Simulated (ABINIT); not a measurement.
# CsBr (Fm-3m): Bethe-Salpeter spectra with ABINIT, part 2 of 3

Aim: the absorption spectrum of CsBr (Fm-3m) with electron-hole interaction, and what each part of the kernel does.

ABINIT 10.8.3.22 (patched build); LDA and many-body steps on it, plane waves. Known limits of the many-body steps: not at the basis limit; no spin-orbit coupling; coarse k mesh; bindings not settled in the k mesh.

So far. Step 5 (Excitons): The lowest state lies at 4.718 eV, 1.415 eV under the direct gap. Step 6 (Triplet (no exchange term)): The lowest triplet lies at 4.645 eV; without spin-orbit coupling triplets are dark, so no spectrum is read.

### 7. Beyond Tamm-Dancoff

Level of this step: Bethe-Salpeter equation on LDA with a scissors shift, plane waves, norm-conserving pseudopotentials (ABINIT).

File run.abi:

```
acell 3*1.0 Angstrom
rprim 
  -0.000000000000 3.661035059300 3.661035059300
  3.661035059300 -0.000000000000 3.661035059300
  3.661035059300 3.661035059300 -0.000000000000
ntypat 2
znucl 55 35
natom 2
typat 1 2
xred 
  0.000000000000 0.000000000000 0.000000000000
  0.500000000000 0.500000000000 0.500000000000
pp_dirpath "pseudos"
pseudos "Cs.upf, Br.upf"
ecut 18
ngkpt 2 2 2
nshiftk 1
shiftk 0 0 0
kptopt 1
chksymbreak 0
istwfk *1
occopt 1
irdwfk 1
optdriver 99
bs_calctype 1
mbpt_sciss 2.194 eV
bs_loband 6
nband 12
bs_exchange_term 1
bs_coulomb_term 11
bs_coupling 1
bs_algorithm 1
bs_freq_mesh 0 10 0.1 eV
zcut 0.15 eV
ecuteps 3.6
ecutwfn 12
inclvkb 2
irdscr 1
indata_prefix "in"
outdata_prefix "out"
tmpdata_prefix "tmp"
```

The run is started by

```
abinit run.abi > log
```

Numbers of over 12 decimals in the logs are rounded to 6 here.

Output:

```text
.Version 10.8.3.22 of ABINIT. v10.8.2 released Aug 2026.

 Symmetries : space group Fm -3 m (#225); Bravais cF (face-center cubic)
[... echo of the input left out ...]
== DATASET  1 ==================================================================
-   mpi_nproc: 1, omp_nthreads: -1 (-1 if OMP is not activated)

--- !DatasetInfo
iteration_state: {dtset: 1, }
dimensions: {natom: 2, nkpt: 3, mband: 12, nsppol: 1, nspinor: 1, nspden: 1, mpw: 1363, }
cutoff_energies: {ecut:  12.0, pawecutdg:  -1.0, }
electrons: {nelect:   1.60000000E+01, charge:   0.00000000E+00, occopt:   1.00000000E+00, tsmear:   1.00000000E-02, }

 Exciton: Calculation of dielectric properties by solving the Bethe-Salpeter equation
 in frequency domain and reciprocal space on a transitions basis set.
 Based on a program developed by L. Reining, V. Olevano, F. Sottile,
 S. Albrecht, and G. Onida. Incorporated in ABINIT by M. Giantomassi.

.Using double precision arithmetic ; gwpc =  8

[... cell and pseudopotentials left out ...]
--------------------------------------------------------------------------------

 ==== K-mesh for the wavefunctions ====
 Number of points in the irreducible wedge :     3
[... list of points left out ...]
 Together with 48 symmetry operations and time-reversal symmetry
 yields     8 points in the full Brillouin Zone.

 ==== Q-mesh for the screening function ====
 Number of points in the irreducible wedge :     3
[... list of points left out ...]
 Together with 48 symmetry operations and time-reversal symmetry
 yields     8 points in the full Brillouin Zone.

 vcoul_init : cutoff-mode = AUXILIARY_FUNCTION
 q-points for optical limit:   1
     1)      0.000010    0.000020    0.000030
 setmesh: FFT mesh size selected  =    24x   24x   24
[...]
q = (  0.000000  0.000000  1.271429) [r.l.u.]
 q = (  0.000000  1.101090  1.101090) [r.l.u.]
 q = (  1.101090  0.000000  1.101090) [r.l.u.]
 q = (  1.101090  1.101090  0.000000) [r.l.u.]
 Number of electrons calculated from density =   15.9982; Expected =   16.0000
 average of density, n =  0.024156
 r_s =    2.1460
 omega_plasma =   14.9924 [eV]

. Writing resonant excitonic Hamiltonian on file out_BSR; file size=   0.00 [Gb].
. Writing coupling excitonic Hamiltonian on file out_BSC; file size=   0.00 [Gb].
. Direct diagonalization of the full excitonic Hamiltonian, Matrix size= 192
. Using LAPACK sequential version to solve FHv = ev with H positive definite.
 First excitonic eigenvalue:    4.72 [eV].
 Last  excitonic eigenvalue:   10.23 [eV].

 GW  direct gap       6.13  0.00 [eV]
 EXC direct gap       4.72  0.00 [eV]
 EXC binding energy   1.42  0.00 [eV]

 Excitonic eigenvalues up to the GW energy gap [eV]
 97 (  4.72  0.00)
 98 (  4.72  0.00)
 99 (  4.72  0.00)
[...]
107 (  5.78  0.00)
108 (  5.82  0.00)

 Macroscopic dielectric function:
 omega [eV] <KS_RPA_nlf>  <GW_RPA_nlf>  <BSE>
   0.0000   2.0732   0.0000   1.7673   0.0000   1.9414  -0.0000
   0.1000   2.0736   0.0012   1.7674   0.0004   1.9417   0.0008
   0.2000   2.0748   0.0024   1.7678   0.0008   1.9425   0.0017
[...]
0.8000   2.0991   0.0101   1.7757   0.0032   1.9595   0.0070
   0.9000   2.1063   0.0115   1.7780   0.0036   1.9645   0.0079

 Writing KS-RPA macroscopic dielectric function without local fields to file: out_RPA_NLF_MDF
 Writing GW-RPA macroscopic dielectric function without local fields to file: out_GW_NLF_MDF
 Writing EXC Macroscopic dielectric function to file: out_EXC_MDF

== END DATASET(S) ==============================================================
================================================================================

 -outvars: echo values of variables after computation  --------
           etotal      0.0000000000E+00
            nband          12
             nkpt           3
          spgroup         225
 [... the other variables as echoed above ...]

 Calculation completed.
```

Wall time 3.6 s (1 MPI rank of Arm Neoverse V2, shared host); peak memory 0.07 GiB.

This step gave:

```
direct gap of the transition levels              : 6.133 eV
transitions in the window                        : 96
lowest state                                     : 4.72 eV
binding of the lowest state below the direct gap : 1.413 eV
Coulomb term of one mesh cell                    : 1.647 eV
```

The binding is 0.86 times the screened Coulomb term of one mesh cell (1.65 eV), so it is not shown settled.

The lowest state lies at 4.720 eV, 1.413 eV under the direct gap.

The ε₂ has structure finer than the step of the table below, so its rows give means over 0.5 eV, whole bins alone (the curve runs from 0 to 10 eV). Peaks (eV: height): BSE 4.70: 5.63, 5.70: 2.64, 7.10: 5.42, 9.00: 3.79; no electron-hole interaction 6.10: 3.98, 7.10: 2.44, 8.60: 6.42, 9.10: 3.76; Kohn-Sham, no shift 3.90: 3.91, 4.90: 2.48, 6.40: 6.41, 6.90: 3.78, 8.10: 3.80.

Mean over the three Cartesian directions of q; broadening 0.15 eV; transition window only. Limits: finite bands, cutoff and mesh; no spin-orbit coupling; coarse k mesh; exciton not shown settled in the k mesh. Table of ε₂ by photon energy; means over each step:

| photon energy (eV) | BSE | no electron-hole interaction | Kohn-Sham, no shift |
| --- | --- | --- | --- |
| 0.5 | 0.00426 | 0.00200 | 0.00613 |
| 1.0 | 0.00900 | 0.00408 | 0.0132 |
| 1.5 | 0.0149 | 0.00642 | 0.0226 |
| 2.0 | 0.0230 | 0.00925 | 0.0373 |
| 2.5 | 0.0356 | 0.0128 | 0.0656 |
| 3.0 | 0.0584 | 0.0176 | 0.142 |
| 3.5 | 0.111 | 0.0246 | 0.653 |
| 4.0 | 0.306 | 0.0357 | 2.53 |
| 4.5 | 2.48 | 0.0562 | 0.953 |
| 5.0 | 2.07 | 0.105 | 1.50 |
| 5.5 | 1.36 | 0.307 | 0.454 |
| 6.0 | 1.09 | 2.28 | 1.59 |
| 6.5 | 0.542 | 1.15 | 4.35 |
| 7.0 | 3.24 | 1.68 | 2.46 |
| 7.5 | 1.98 | 0.579 | 0.838 |
| 8.0 | 0.843 | 0.736 | 2.35 |
| 8.5 | 0.874 | 4.19 | 0.676 |
| 9.0 | 2.55 | 3.07 | 0.152 |
| 9.5 | 0.454 | 1.14 | 0.0747 |

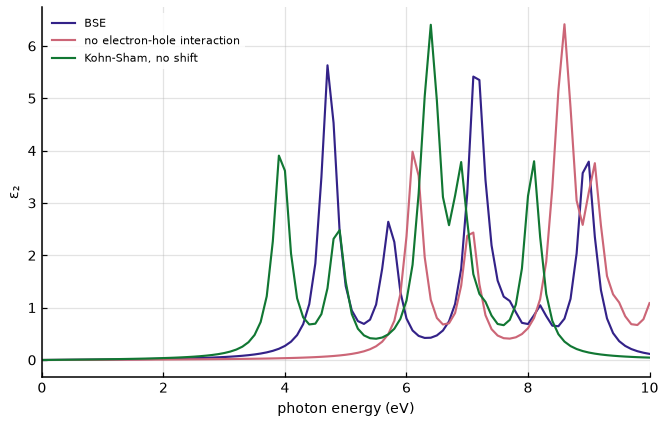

ε₂ against photon energy.

### 8. RPA with local fields (no direct term)

run.abi: that of step 7 with these lines changed.

```diff
@@ -27,8 +27,8 @@
 bs_loband 6
-nband 12
+nband 14
 bs_exchange_term 1
-bs_coulomb_term 11
-bs_coupling 1
-bs_algorithm 1
-bs_freq_mesh 0 10 0.1 eV
+bs_coulomb_term 0
+bs_coupling 0
+bs_algorithm 2
+bs_freq_mesh 0 12 0.1 eV
 zcut 0.15 eV
@@ -38,2 +38,4 @@
 irdscr 1
+bs_haydock_niter 300
+bs_haydock_tol -0.02 0
 indata_prefix "in"
```

The run is started by

```
abinit run.abi > log
```

Output:

```text
.Version 10.8.3.22 of ABINIT. v10.8.2 released Aug 2026.

 Symmetries : space group Fm -3 m (#225); Bravais cF (face-center cubic)
[... echo of the input left out ...]
== DATASET  1 ==================================================================
-   mpi_nproc: 1, omp_nthreads: -1 (-1 if OMP is not activated)

--- !DatasetInfo
iteration_state: {dtset: 1, }
dimensions: {natom: 2, nkpt: 3, mband: 14, nsppol: 1, nspinor: 1, nspden: 1, mpw: 1363, }
cutoff_energies: {ecut:  12.0, pawecutdg:  -1.0, }
[...]
0.1000   2.4840   0.0014   2.0935   0.0005   2.0160   0.0004
   0.2000   2.4854   0.0027   2.0939   0.0010   2.0164   0.0008
[...]
0.8000   2.5133   0.0115   2.1036   0.0039   2.0245   0.0033
   0.9000   2.5215   0.0132   2.1064   0.0044   2.0268   0.0037

== END DATASET(S) ==============================================================
================================================================================

 -outvars: echo values of variables after computation  --------
           etotal      0.0000000000E+00
            nband          14
             nkpt           3
          spgroup         225
 [... the other variables as echoed above ...]

 Calculation completed.
```

Elapsed: 2.6 s, on 1 MPI rank; peak memory 0.07 GiB.

Numbers from this step:

- direct gap of the transition levels: 6.133 eV
- transitions in the window: 144

### 9. Model screening

run.abi: that of step 8 with these lines changed.

```diff
@@ -29,3 +29,3 @@
 bs_exchange_term 1
-bs_coulomb_term 0
+bs_coulomb_term 21
 bs_coupling 0
@@ -37,3 +37,4 @@
 inclvkb 2
-irdscr 1
+mdf_epsinf 2.69
+irdden 1
 bs_haydock_niter 300
```

The run is started by

```
abinit run.abi > log
```

Output:

```text
.Version 10.8.3.22 of ABINIT. v10.8.2 released Aug 2026.

 Symmetries : space group Fm -3 m (#225); Bravais cF (face-center cubic)
[... echo of the input left out ...]
== DATASET  1 ==================================================================
-   mpi_nproc: 1, omp_nthreads: -1 (-1 if OMP is not activated)

--- !DatasetInfo
iteration_state: {dtset: 1, }
dimensions: {natom: 2, nkpt: 3, mband: 14, nsppol: 1, nspinor: 1, nspden: 1, mpw: 1363, }
cutoff_energies: {ecut:  12.0, pawecutdg:  -1.0, }
[...]
0.1000   2.4840   0.0014   2.0935   0.0005   2.3194   0.0009
   0.2000   2.4854   0.0027   2.0939   0.0010   2.3203   0.0019
[...]
0.8000   2.5133   0.0115   2.1036   0.0039   2.3393   0.0078
   0.9000   2.5215   0.0132   2.1064   0.0044   2.3448   0.0088

== END DATASET(S) ==============================================================
================================================================================

 -outvars: echo values of variables after computation  --------
           etotal      0.0000000000E+00
            nband          14
             nkpt           3
          spgroup         225
 [... the other variables as echoed above ...]

 Calculation completed.
```

The job ended after 4.6 s (1 MPI rank; peak memory 0.07 GiB).

Numbers from this step:

| Item | Value |
| --- | --- |
| direct gap of the transition levels | 6.133 eV |
| transitions in the window | 144 |
| Coulomb term of one mesh cell | 1.647 eV |

### 10. Empty states on the mesh, 4×4×4 mesh, 22 bands

This step: DFT, LDA, plane waves, norm-conserving pseudopotentials.

File run.abi:

```
acell 3*1.0 Angstrom
rprim 
  -0.000000000000 3.661035059300 3.661035059300
  3.661035059300 -0.000000000000 3.661035059300
  3.661035059300 3.661035059300 -0.000000000000
ntypat 2
znucl 55 35
natom 2
typat 1 2
xred 
  0.000000000000 0.000000000000 0.000000000000
  0.500000000000 0.500000000000 0.500000000000
pp_dirpath "pseudos"
pseudos "Cs.upf, Br.upf"
ecut 18
ngkpt 4 4 4
nshiftk 1
shiftk 0.11 0.21 0.31
kptopt 3
chksymbreak 0
iscf -2
irdden 1
istwfk *1
nband 22
nbdbuf 4
tolwfr 1e-09
nstep 60
prtvol 0
indata_prefix "in"
outdata_prefix "out"
tmpdata_prefix "tmp"
```

The run is started by

```
abinit run.abi > log
```

Output:

```text
.Version 10.8.3.22 of ABINIT. v10.8.2 released Aug 2026.

 Symmetries : space group Fm -3 m (#225); Bravais cF (face-center cubic)
[... echo of the input left out ...]
== DATASET  1 ==================================================================
-   mpi_nproc: 1, omp_nthreads: -1 (-1 if OMP is not activated)

--- !DatasetInfo
iteration_state: {dtset: 1, }
dimensions: {natom: 2, nkpt: 64, mband: 22, nsppol: 1, nspinor: 1, nspden: 1, mpw: 2429, }
cutoff_energies: {ecut:  18.0, pawecutdg:  -1.0, }
[...]
-0.72972   -0.46155   -0.24064   -0.24059   -0.24041   -0.01900   -0.01745   -0.01705
   0.13151    0.21143    0.21547    0.21636    0.24514    0.24726    0.33446    0.49567
   0.49996    0.52063    0.52183    0.54122    0.54630    0.55427
 prteigrs : prtvol=0 or 1, do not print more k-points.

== END DATASET(S) ==============================================================
================================================================================

 -outvars: echo values of variables after computation  --------
            nband          22
             nkpt          64
          spgroup         225
 [... the other variables as echoed above ...]

 Calculation completed.
```

Elapsed: 78 s, on 1 MPI rank; peak memory 0.11 GiB.

This step gave:

```
gap                                                           : 4.043 eV
k of the valence top                                          : 0.0275, 0.0525, 0.0775
k of the conduction bottom                                    : 0.0275, 0.0525, 0.0775
least direct gap                                              : 4.043 eV
k points computed                                             : 64
lowest point of the top converged band, above the valence top : 11.38 eV
```

On this mesh the gap is 4.043 eV.

### 11. Denser, shifted k mesh (4×4×4)

This step: Bethe-Salpeter equation on LDA with a scissors shift, plane waves, norm-conserving pseudopotentials.

run.abi: that of step 10 with these lines changed.

```diff
@@ -20,10 +20,23 @@
 chksymbreak 0
-iscf -2
+istwfk *1
+occopt 1
+irdwfk 1
+optdriver 99
+bs_calctype 1
+mbpt_sciss 2.194 eV
+bs_loband 6
+nband 14
+bs_exchange_term 1
+bs_coulomb_term 21
+bs_coupling 0
+bs_algorithm 2
+bs_freq_mesh 0 12 0.1 eV
+zcut 0.15 eV
+ecuteps 3
+ecutwfn 12
+inclvkb 2
+mdf_epsinf 2.69
 irdden 1
-istwfk *1
-nband 22
-nbdbuf 4
-tolwfr 1e-09
-nstep 60
-prtvol 0
+bs_haydock_niter 300
+bs_haydock_tol -0.02 0
 indata_prefix "in"
```

The run is started by

```
abinit run.abi > log
```

Output:

```text
.Version 10.8.3.22 of ABINIT. v10.8.2 released Aug 2026.

 Symmetries : space group Fm -3 m (#225); Bravais cF (face-center cubic)
[... echo of the input left out ...]
== DATASET  1 ==================================================================
-   mpi_nproc: 1, omp_nthreads: -1 (-1 if OMP is not activated)

--- !DatasetInfo
iteration_state: {dtset: 1, }
dimensions: {natom: 2, nkpt: 64, mband: 14, nsppol: 1, nspinor: 1, nspden: 1, mpw: 1326, }
cutoff_energies: {ecut:  12.0, pawecutdg:  -1.0, }
[...]
0.1000   2.1694   0.0008   1.8819   0.0003   2.0712   0.0006
   0.2000   2.1702   0.0017   1.8822   0.0007   2.0718   0.0013
[...]
0.8000   2.1871   0.0069   1.8890   0.0027   2.0847   0.0052
   0.9000   2.1919   0.0078   1.8909   0.0031   2.0884   0.0059

== END DATASET(S) ==============================================================
================================================================================

 -outvars: echo values of variables after computation  --------
           etotal      0.0000000000E+00
            nband          14
             nkpt          64
          spgroup         225
 [... the other variables as echoed above ...]

 Calculation completed.
```

The job ended after 1.7 min (1 MPI rank; peak memory 0.33 GiB).

Numbers from this step:

```yaml
direct_gap_of_the_transition_levels: 6.236 eV
transitions_in_the_window: 1152
coulomb_term_of_one_mesh_cell: 0.8233 eV
```

The ε₂ has structure finer than the step of the table below, so its rows give means over 0.5 eV, whole bins alone (the curve runs from 0 to 11.9 eV). Peaks (eV: height): BSE 5.40: 2.32, 6.10: 3.73, 7.60: 2.28, 8.50: 3.86, 9.40: 3.07; no electron-hole interaction 8.50: 3.35, 10.30: 3.48; Kohn-Sham, no shift 6.40: 3.36, 8.10: 3.49.

Mean over the three Cartesian directions of q; broadening 0.15 eV; transition window only. Limits: finite bands, cutoff and mesh; no spin-orbit coupling; exciton not shown settled in the k mesh. ε₂ against photon energy; means over each step:

| photon energy (eV) | BSE | no electron-hole interaction | Kohn-Sham, no shift |
| --- | --- | --- | --- |
| 0.5 | 0.00322 | 0.00169 | 0.00422 |
| 1.0 | 0.00665 | 0.00345 | 0.00881 |
| 1.5 | 0.0106 | 0.00538 | 0.0143 |
| 2.0 | 0.0155 | 0.00753 | 0.0214 |
| 2.5 | 0.0219 | 0.0101 | 0.0319 |
| 3.0 | 0.0311 | 0.0132 | 0.0502 |
| 3.5 | 0.0457 | 0.0173 | 0.102 |
| 4.0 | 0.0729 | 0.0229 | 0.383 |
| 4.5 | 0.142 | 0.0312 | 0.446 |
| 5.0 | 0.581 | 0.0450 | 1.44 |
| 5.5 | 1.60 | 0.0755 | 2.00 |
| 6.0 | 2.79 | 0.261 | 2.34 |
| 6.5 | 2.36 | 0.386 | 3.11 |
| 7.0 | 1.84 | 1.03 | 2.33 |
| 7.5 | 2.13 | 1.88 | 2.66 |
| 8.0 | 1.64 | 2.05 | 3.14 |
| 8.5 | 3.16 | 3.05 | 2.92 |
| 9.0 | 2.78 | 2.60 | 2.28 |
| 9.5 | 2.39 | 2.38 | 1.09 |
| 10.0 | 1.48 | 3.03 | 0.321 |
| 10.5 | 1.03 | 3.05 | 0.113 |
| 11.0 | 0.530 | 2.64 | 0.0657 |
| 11.5 | 0.179 | 1.55 | 0.0447 |

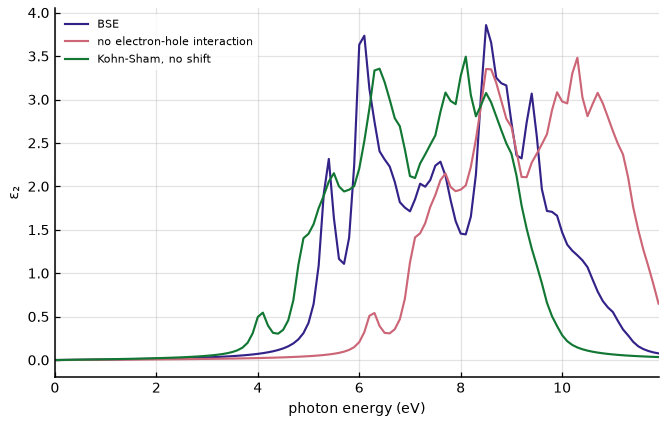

ε₂ against photon energy.

### 12. Empty states on the mesh, 4×4×4 mesh, 22 bands

This step: DFT, LDA, plane waves, norm-conserving pseudopotentials.

run.abi: that of step 11 with these lines changed.

```diff
@@ -20,23 +20,10 @@
 chksymbreak 0
+iscf -2
+irdden 1
 istwfk *1
-occopt 1
-irdwfk 1
-optdriver 99
-bs_calctype 1
-mbpt_sciss 2.194 eV
-bs_loband 6
-nband 14
-bs_exchange_term 1
-bs_coulomb_term 21
-bs_coupling 0
-bs_algorithm 2
-bs_freq_mesh 0 12 0.1 eV
-zcut 0.15 eV
-ecuteps 3
-ecutwfn 12
-inclvkb 2
-mdf_epsinf 2.69
-irdden 1
-bs_haydock_niter 300
-bs_haydock_tol -0.02 0
+nband 22
+nbdbuf 4
+tolwfr 1e-09
+nstep 60
+prtvol 0
 indata_prefix "in"
```

The run is started by

```
abinit run.abi > log
```

Output:

```text
.Version 10.8.3.22 of ABINIT. v10.8.2 released Aug 2026.

 Symmetries : space group Fm -3 m (#225); Bravais cF (face-center cubic)
[... echo of the input left out ...]
== DATASET  1 ==================================================================
-   mpi_nproc: 1, omp_nthreads: -1 (-1 if OMP is not activated)

--- !DatasetInfo
iteration_state: {dtset: 1, }
dimensions: {natom: 2, nkpt: 64, mband: 22, nsppol: 1, nspinor: 1, nspden: 1, mpw: 2429, }
cutoff_energies: {ecut:  18.0, pawecutdg:  -1.0, }
[...]
-0.72972   -0.46155   -0.24064   -0.24059   -0.24041   -0.01900   -0.01745   -0.01705
   0.13151    0.21143    0.21547    0.21636    0.24514    0.24726    0.33446    0.49567
   0.49996    0.52063    0.52183    0.54122    0.54630    0.55427
 prteigrs : prtvol=0 or 1, do not print more k-points.

== END DATASET(S) ==============================================================
================================================================================

 -outvars: echo values of variables after computation  --------
            nband          22
             nkpt          64
          spgroup         225
 [... the other variables as echoed above ...]

 Calculation completed.
```

It took 74 s on 1 MPI rank; peak memory 0.11 GiB.

Numbers from this step:

- gap: 4.043 eV
- k of the valence top: 0.0275, 0.0525, 0.0775
- k of the conduction bottom: 0.0275, 0.0525, 0.0775
- least direct gap: 4.043 eV
- k points computed: 64
- lowest point of the top converged band, above the valence top: 11.38 eV

On this mesh the gap is 4.043 eV.

### 13. Denser, shifted k mesh (4×4×4)

This step: Bethe-Salpeter equation on LDA with a scissors shift, plane waves, norm-conserving pseudopotentials.

run.abi: that of step 12 with these lines changed.

```diff
@@ -20,10 +20,23 @@
 chksymbreak 0
-iscf -2
+istwfk *1
+occopt 1
+irdwfk 1
+optdriver 99
+bs_calctype 1
+mbpt_sciss 2.194 eV
+bs_loband 6
+nband 14
+bs_exchange_term 1
+bs_coulomb_term 21
+bs_coupling 0
+bs_algorithm 2
+bs_freq_mesh 0 12 0.1 eV
+zcut 0.15 eV
+ecuteps 3
+ecutwfn 12
+inclvkb 2
+mdf_epsinf 2.69
 irdden 1
-istwfk *1
-nband 22
-nbdbuf 4
-tolwfr 1e-09
-nstep 60
-prtvol 0
+bs_haydock_niter 300
+bs_haydock_tol -0.02 0
 indata_prefix "in"
```

The run is started by

```
abinit run.abi > log
```

Output:

```text
.Version 10.8.3.22 of ABINIT. v10.8.2 released Aug 2026.

 Symmetries : space group Fm -3 m (#225); Bravais cF (face-center cubic)
[... echo of the input left out ...]
== DATASET  1 ==================================================================
-   mpi_nproc: 1, omp_nthreads: -1 (-1 if OMP is not activated)

--- !DatasetInfo
iteration_state: {dtset: 1, }
dimensions: {natom: 2, nkpt: 64, mband: 14, nsppol: 1, nspinor: 1, nspden: 1, mpw: 1326, }
cutoff_energies: {ecut:  12.0, pawecutdg:  -1.0, }
[...]
0.1000   2.1694   0.0008   1.8819   0.0003   2.0712   0.0006
   0.2000   2.1702   0.0017   1.8822   0.0007   2.0718   0.0013
[...]
0.8000   2.1871   0.0069   1.8890   0.0027   2.0847   0.0052
   0.9000   2.1919   0.0078   1.8909   0.0031   2.0884   0.0059

== END DATASET(S) ==============================================================
================================================================================

 -outvars: echo values of variables after computation  --------
           etotal      0.0000000000E+00
            nband          14
             nkpt          64
          spgroup         225
 [... the other variables as echoed above ...]

 Calculation completed.
```

It took 1.8 min on 1 MPI rank; peak memory 0.33 GiB.

Numbers from this step:

* direct gap of the transition levels: 6.236 eV
* transitions in the window: 1152
* Coulomb term of one mesh cell: 0.8233 eV

[end of part 2 of 3]

[Paths, hosts, dates, memory and timing lines, banners, echoed tables and standing remarks are left out of the program output.]

[Logs are printed without paths, hosts, clocks, repeated set-up lines and the standing remarks that a program may print on its own settings, such as how far it seeks lower states.]

[Runs of the session that timed out or met a known fault of the program may be left out.]

[Hosts, paths, dates, database ids (printed as entryN), source tags and the programs' standing remarks are cut or masked in the printed files.]

[G0W0 gaps are taken among the corrected bands and points alone; a level outside them can change the order at an edge.]

[Where the unnamed code stands beside ABINIT at settings called matched, ABINIT's density can come from a denser mesh and the files from another edition; pairs whose starting gaps differed by over 0.03 eV were left out, so agreement reads better than it is.]
